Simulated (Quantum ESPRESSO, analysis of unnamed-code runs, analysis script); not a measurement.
**Sc_Al in AlP (F-43m): levels and formation energies (Quantum ESPRESSO)**

At which Fermi levels does Sc_Al in AlP (F-43m) change its charge? Model: a cell of 54 host atoms with 1 Al taken out and 1 Sc put in.

Calculated with Quantum ESPRESSO 7.5; Quantum ESPRESSO plane-wave DFT, PBEsol, GBRV 1.5 PBEsol potentials.

## 1. The structure

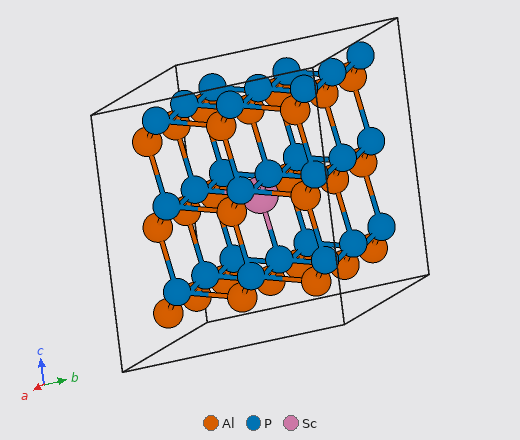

Start, viewed slightly off an axis; aluminium orange, phosphorus blue, scandium pink.

The cell holds 54 atoms: 26 Al, 27 P and 1 Sc. Cell: a = 11.598 Å, b = 11.598 Å, c = 11.598 Å, α = 60.0°, β = 60.0°, γ = 60.0°. It derives from AlP (space group F-43m). Nearest the centre at fractional (0.333, 0.667, 0.667): Sc35 at 0.00 Å, P30 at 2.37 Å, P34 at 2.37 Å, P18 at 2.37 Å, P36 at 2.37 Å, Al47 at 3.87 Å, Al51 at 3.87 Å, Al53 at 3.87 Å.

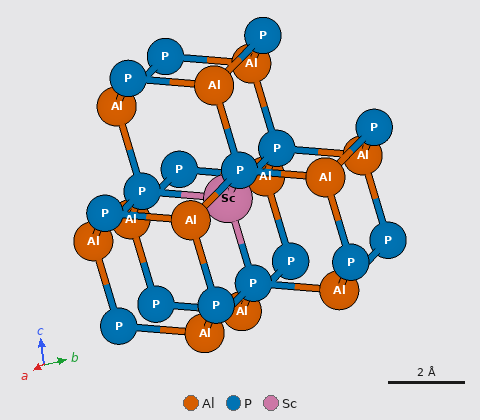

The atoms within 5 Å of the centre.

Coordinates:

```xyz
54
Lattice="0.0000 8.2014 8.2014 8.2014 0.0000 8.2014 8.2014 8.2014 0.0000" Properties=species:S:1:pos:R:3 pbc="T T T"
Al    0.0000    0.0000    0.0000
P     1.3669    1.3669    1.3669
Al    2.7338    2.7338    0.0000
P     4.1007    4.1007    1.3669
Al    5.4676    5.4676    0.0000
P     6.8345    6.8345    1.3669
Al    2.7338    0.0000    2.7338
P     4.1007    1.3669    4.1007
Al    5.4676    2.7338    2.7338
P     6.8345    4.1007    4.1007
Al    8.2014    5.4676    2.7338
P     9.5683    6.8345    4.1007
Al    5.4676    0.0000    5.4676
P     6.8345    1.3669    6.8345
Al    8.2014    2.7338    5.4676
P     9.5683    4.1007    6.8345
Al   10.9352    5.4676    5.4676
P    12.3020    6.8345    6.8345
Al    0.0000    2.7338    2.7338
P     1.3669    4.1007    4.1007
Al    2.7338    5.4676    2.7338
P     4.1007    6.8345    4.1007
Al    5.4676    8.2014    2.7338
P     6.8345    9.5683    4.1007
Al    2.7338    2.7338    5.4676
P     4.1007    4.1007    6.8345
Al    5.4676    5.4676    5.4676
P     6.8345    6.8345    6.8345
Al    8.2014    8.2014    5.4676
P     9.5683    9.5683    6.8345
Al    5.4676    2.7338    8.2014
P     6.8345    4.1007    9.5683
Al    8.2014    5.4676    8.2014
P     9.5683    6.8345    9.5683
Sc   10.9352    8.2014    8.2014
P    12.3020    9.5683    9.5683
Al    0.0000    5.4676    5.4676
P     1.3669    6.8345    6.8345
Al    2.7338    8.2014    5.4676
P     4.1007    9.5683    6.8345
Al    5.4676   10.9352    5.4676
P     6.8345   12.3020    6.8345
Al    2.7338    5.4676    8.2014
P     4.1007    6.8345    9.5683
Al    5.4676    8.2014    8.2014
P     6.8345    9.5683    9.5683
Al    8.2014   10.9352    8.2014
P     9.5683   12.3020    9.5683
Al    5.4676    5.4676   10.9352
P     6.8345    6.8345   12.3020
Al    8.2014    8.2014   10.9352
P     9.5683    9.5683   12.3020
Al   10.9352   10.9352   10.9352
P    12.3020   12.3020   12.3020
```

The host's dielectric constants go in as inputs: 8.58 for the electrons alone, 10.80 with the ions, from a response run on this crystal (DFPT, PBEsol, ph.x of Quantum ESPRESSO) at that run's own cell.

The cell's shortest repeat is 11.6 Å.

## 2. Quantum ESPRESSO: the charge states

Each charge needs its own total energy at its own relaxed structure. These runs start from structures relaxed at a lower cutoff in the same cell. A uniform background keeps charged cells neutral.

Method: Quantum ESPRESSO plane-wave DFT, PBEsol, GBRV 1.5 PBEsol potentials. One state in full; the table below says how the others differ.

The input, pw.in:

```
&CONTROL
  calculation = 'relax'
  prefix = 'pwscf'
  outdir = './tmp'
  pseudo_dir = './pseudo'
  tprnfor = .true.
  disk_io = 'low'
  nstep = 70
  forc_conv_thr = 0.00097
  etot_conv_thr = 0.0001
/
&SYSTEM
  ibrav = 0
  nat = 54
  ntyp = 3
  ecutwfc = 40
  ecutrho = 324
  nbnd = 117
  occupations = 'fixed'
  nspin = 2
  starting_magnetization(1) = 0.1667
  starting_magnetization(2) = 0.1
  starting_magnetization(3) = 0.0455
  tot_magnetization = 1
  tot_charge = -1
  nosym = .true.
/
&ELECTRONS
  conv_thr = 5d-08
  electron_maxstep = 100
  mixing_beta = 0.3
/
&IONS
  ion_dynamics = 'bfgs'
/
ATOMIC_SPECIES
Al    26.9815 al_pbesol_v1.uspp.F.UPF
P     30.9738 p_pbesol_v1.5.uspp.F.UPF
Sc    44.9559 sc_pbesol_v1.uspp.F.UPF
CELL_PARAMETERS angstrom
   0.0000000000    8.2013631476    8.2013631476
   8.2013631476    0.0000000000    8.2013631476
   8.2013631476    8.2013631476    0.0000000000
ATOMIC_POSITIONS crystal
Al     0.0004246655   -0.0001905507   -0.0001816782
P      0.0841501784    0.0831714942    0.0830470573
[... 14 atom lines left out ...]
Al     0.0006151626    0.6658554693    0.6656930850
P      0.0660183809    0.7569496949    0.7564532256
[... 4 atom lines left out ...]
Al     0.3333814494    0.0003744009    0.6669777778
[... 1 atom line left out ...]
Al     0.3338517350    0.3319925870    0.0021852850
[... 3 atom lines left out ...]
Al     0.3323888855    0.3341281015    0.6653922532
P      0.4230918845    0.4003859406    0.7556746624
Al     0.3334787278    0.6669811726    0.0004710010
[... 1 atom line left out ...]
Al     0.3324994281    0.6656772498    0.3344497714
P      0.4230856088    0.7562192856    0.4005496467
Sc     0.3296491330    0.6641043365    0.6642475409
P      0.4193159741    0.7529640236    0.7530463225
[... 16 atom lines left out ...]
Al     0.6667358190    0.6669870295    0.6670848816
P      0.7503106977    0.7494917184    0.7494920753
K_POINTS crystal
1
0.25 0.25 0.25 1.0
```

The input, pp_potential.in:

```
&INPUTPP
  prefix = 'pwscf'
  outdir = './tmp'
  filplot = 'potential.dat'
  plot_num = 11
/
&PLOT
  nfile = 1
  filepp(1) = 'potential.dat'
  iflag = 3
  output_format = 6
  fileout = 'potential.cube'
/
```

Launch:

```bash
OMP_NUM_THREADS=1 mpirun -n 4 pw.x -in pw.in > pw.out
OMP_NUM_THREADS=1 mpirun -n 4 pp.x -in pp_potential.in > pp_potential.out
```

Log:

```text
[shortened: banners, details of potentials and solvers, and blank lines are left out]
     Message from routine setup:
     the system is metallic, specify occupations
     bravais-lattice index     =            0
     lattice parameter (alat)  =      21.9179  a.u.
     unit-cell volume          =    7445.3432 (a.u.)^3
     number of atoms/cell      =           54
     number of atomic types    =            3
     number of electrons       =       225.00 (up: 113.00, down: 112.00)
     number of Kohn-Sham states=          117
     kinetic-energy cutoff     =      40.0000  Ry
     charge density cutoff     =     324.0000  Ry
     scf convergence threshold =      5.0E-08
     mixing beta               =       0.3000
     number of iterations used =            8  plain     mixing
     energy convergence thresh.=      1.0E-04
     force convergence thresh. =      9.7E-04
     Exchange-correlation= SLA  PW   PSX  PSC
                           (   1   4  10   8   0   0   0)
     nstep                     =           70
     crystal axes: (cart. coord. in units of alat)
               a(1) = (   0.000000   0.707107   0.707107 )
               a(2) = (   0.707107   0.000000   0.707107 )
               a(3) = (   0.707107   0.707107   0.000000 )
     PseudoPot. # 1 for Al read from file:
     al_pbesol_v1.uspp.F.UPF
     Pseudo is Ultrasoft + core correction, Zval =  3.0
[...]
PseudoPot. # 2 for P  read from file:
     p_pbesol_v1.5.uspp.F.UPF
     Pseudo is Ultrasoft + core correction, Zval =  5.0
[...]
PseudoPot. # 3 for Sc read from file:
     sc_pbesol_v1.uspp.F.UPF
[...]
estimated scf accuracy    <       0.00000002 Ry
[...]
total magnetization       =     1.00 Bohr mag/cell
     absolute magnetization    =     1.10 Bohr mag/cell
     convergence has been achieved in  16 iterations
     Forces acting on atoms (cartesian axes, Ry/au):
     atom    1 type  1   force =     0.00053131   -0.00044176   -0.00040128
[...]
Total force =     0.004228     Total SCF correction =     0.000098
[...]
number of scf cycles    =   1
     number of bfgs steps    =   0
     energy             new  =    -686.8815494552 Ry
     new trust radius        =       0.0018032347 bohr
[...]
ATOMIC_POSITIONS (crystal)
Al               0.0003803267       -0.0001721038       -0.0001658432
[...]
Self-consistent Calculation
[...]
k = 0.1768 0.1768 0.1768 ( 31782 PWs)   bands (ev):
   -43.2576 -22.0632 -22.0214 -22.0197  -6.3903  -5.8102  -5.4800  -5.4799
[...]
k = 0.1768 0.1768 0.1768 ( 31782 PWs)   bands (ev):
   -43.2024 -21.9829 -21.9805 -21.9699  -6.3766  -5.7979  -5.4698  -5.4696
[...]
highest occupied, lowest unoccupied level (ev):     6.9332    7.0516
!    total energy              =    -686.88158102 Ry
[...]
convergence has been achieved in   8 iterations
     Forces acting on atoms (cartesian axes, Ry/au):
     atom    1 type  1   force =     0.00035189   -0.00027381   -0.00022558
[...]
Total force =     0.003170     Total SCF correction =     0.000025
[...]
bfgs converged in   3 scf cycles and   2 bfgs steps
[...]
End of BFGS Geometry Optimization
     Final energy             =    -686.8815810241 Ry
[...]
ATOMIC_POSITIONS (crystal)
Al               0.0003370643       -0.0001532370       -0.0001503035
[...]
JOB DONE.
```

Elapsed: 7 min, on 4 MPI ranks of Arm Neoverse V2, shared host; peak memory 4 GiB.

The runs, on 4 MPI ranks of Arm Neoverse V2, shared host:

| charge | moment held (μB) | k-points | occupations | outcome | force calls | largest force component (eV/Å) | time |
| --- | --- | --- | --- | --- | --- | --- | --- |
| 0 | no spin | one point at (¼, ¼, ¼) | fixed | converged | 5 | 0.024 | 6 min |
| 0 | no spin | 2×2×2 shifted by half a step | fixed | converged | 1 | 0.13 | 5.2 min |
| −1 | 1 | one point at (¼, ¼, ¼) | fixed | converged | 3 | 0.025 | 7 min |
| −1 | 1 | 2×2×2 shifted by half a step | fixed | converged | 1 | 0.16 | 11 min |
| +1 | 1 | one point at (¼, ¼, ¼) | fixed | converged | 5 | 0.024 | 11 min |
| +1 | 1 | 2×2×2 shifted by half a step | fixed | converged | 1 | 0.15 | 12 min |

## 3. Corrections and levels

A charged cell interacts with its periodic copies and the background. The energy of a point charge, screened by the host's static dielectric constant, removes the leading part. The potential at far atoms (Gaussian weight of 0.7 Å), less the host's and less the model's, gives a shift, which enters times the charge.

The host is the defect-free supercell at the same k-points; band edges come from the unit cell, dense mesh. Chemical potentials: Al (fcc), P (black phosphorus) and Sc (hcp), in the same program.

Quantum ESPRESSO, by state, in eV:

| charge | moment (μB) | energy over the host, electrons at the valence top | point-charge term | shift at far sites | its spread | correction |
| --- | --- | --- | --- | --- | --- | --- |
| 0 | 0 | -1191.73 | 0.000 | 0.101 | 0.007 | 0.000 |
| −1 | 1 | -1189.90 | 0.186 | 0.162 | 0.014 | 0.024 |
| +1 | 1 | -1191.66 | 0.186 | 0.021 | 0.019 | 0.207 |

Potentials at atomic sites for charge −1, some of the atoms:

| atom | distance from the model charge, at the starting site (Å) | potential less the host's (eV) | point-charge model (eV) |
| --- | --- | --- | --- |
| P36 | 2.448 | 0.242 | 0.187 |
| P18 | 2.531 | 0.209 | 0.170 |
| Al29 | 3.870 | 0.091 | 0.011 |
| Al31 | 3.874 | 0.089 | 0.011 |
| Al47 | 3.892 | 0.083 | 0.009 |
| Al5 | 3.896 | 0.082 | 0.009 |
| P12 | 4.526 | 0.057 | -0.027 |
| P46 | 4.529 | 0.089 | -0.027 |
| P52 | 4.540 | 0.060 | -0.028 |
| P6 | 4.543 | 0.059 | -0.028 |
| Al1 | 5.465 | 0.085 | -0.063 |
| Al45 | 5.483 | 0.078 | -0.063 |
| P42 | 5.954 | 0.102 | -0.052 |
| P50 | 5.956 | 0.104 | -0.052 |
| Al41 | 6.683 | 0.105 | -0.063 |
| Al27 | 6.691 | 0.080 | -0.063 |
| P2 | 7.099 | 0.078 | -0.077 |
| P40 | 7.100 | 0.080 | -0.077 |

Levels between the charges obtained, the lowest state of each, in eV from the valence top:

| level | corrected | uncorrected |
| --- | --- | --- |
| (+1/0) | -0.275 | -0.067 |
| (0/−1) | 1.852 | 1.828 |

Limit set by the element alone; other compounds of these elements are not counted. Chemical potentials from the elements' reference states: Al 0.00 eV, P -1.14 eV, Sc 0.00 eV. Formation energy by charge state (Al-rich; gap 1.45 eV):

| charge | at valence top (eV) | at conduction bottom (eV) | correction included (eV) |
| --- | --- | --- | --- |
| +1 | 0.10 | 1.55 | 0.21 |
| 0 | -0.17 | -0.17 | 0.00 |
| −1 | 1.68 | 0.23 | 0.02 |

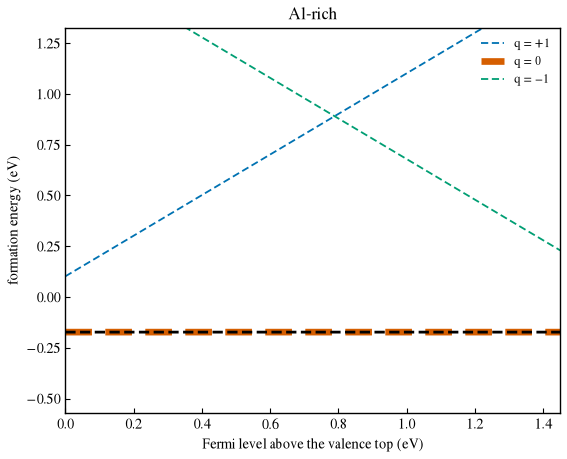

Formation energy against Fermi level; the thick line follows the lowest charge state.

Limit set by the element alone; other compounds of these elements are not counted. Chemical potentials from the elements' reference states: P 0.00 eV, Al -1.14 eV, Sc 0.00 eV. Formation energies (P-rich), with the Fermi level at the valence top and at the conduction bottom (gap 1.45 eV):

| charge | at valence top (eV) | at conduction bottom (eV) | correction included (eV) |
| --- | --- | --- | --- |
| +1 | -1.04 | 0.41 | 0.21 |
| 0 | -1.32 | -1.32 | 0.00 |
| −1 | 0.54 | -0.91 | 0.02 |

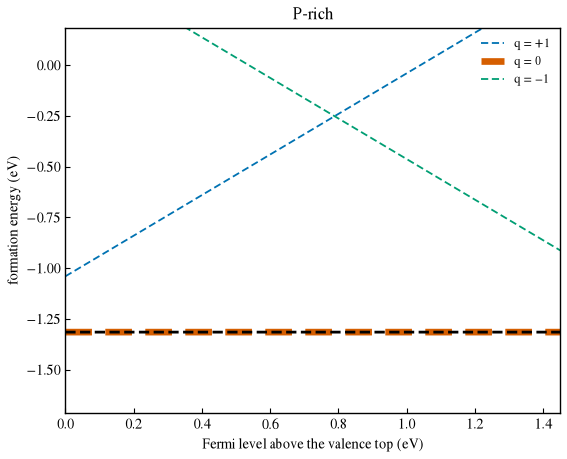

Formation energy against Fermi level; the thick line follows the lowest charge state.

## 4. Results

```yaml
gap_of_the_host: 1.45 eV
formation_energy_at_charge_0_fermi_level_at_the_valence_top_the_exchanged_atoms_from_their_elements: -0.17 eV
```

What this shows: With Quantum ESPRESSO, Sc_Al has no stable level inside the gap between charges −1 and +1 (the lowest state changes at (+1/0) -0.27 and (0/−1) 1.85 eV), in a gap of 1.45 eV. The largest correction, 0.207 eV at charge +1, is 0.186 eV from the point charge and 0.021 eV from the shift. Of the steps between neighbouring charges, (+1/0) (-0.27 eV) and (0/−1) (1.85 eV) lie outside the gap. Where such a step puts a carrier into a host band, it costs more at these k-points than at the band edge (no band-filling term is applied), and its value means little; where the carrier stays bound, the too small gap or a large relaxation puts the step outside. At charge −1 the farther half of the atoms holds 40 % of the site moments, so the unpaired carrier is spread over the cell. At charge −1 the highest filled level, taken at these k-points, reaches the height of the host's conduction bottom or passes it, so a bound state there is at best a resonance with the band. At charge +1 the lowest empty level stands within 0.1 eV of the host's valence top or under it, so that hole isn't clearly bound. At the relaxations' single k-point the defect-free supercell missed the unit cell's energy by 0.09 eV an atom, so the energies were taken again on a 2×2×2 mesh, where forces reach 0.16 eV/Å: the structures are not quite minima there. Under Al-rich conditions the lowest formation energy of the charges run is negative for Fermi levels from 0.00 to 1.45 eV. Under P-rich conditions the lowest formation energy of the charges run is negative for Fermi levels from 0.00 to 1.45 eV. The foreign element is taken from its own standard phase; compounds that it forms with the host's elements would lower its chemical potential, for oxides and fluorides by several eV, and raise these energies as much, so the negative values may come from the reference alone. Limits: PBEsol makes the gap too small and tends to spread out bound carriers; force components of up to 0.16 eV/Å remain in a run at the final settings.

[Logs are printed without paths, hosts, clocks, repeated set-up lines and the standing remarks that a program may print on its own settings, such as how far it seeks lower states.]

[Hosts, paths, dates, database ids (printed as entryN), source tags and the programs' standing remarks are cut or masked in the printed files.]

[Where a table of states has a column of steps, it counts the stored structures, which are thinned; the runs took as many ionic steps or more.]

[For some hosts the program warned that the k-mesh of the response run may be too coarse for force constants and the static dielectric constant; such warnings are not shown here.]
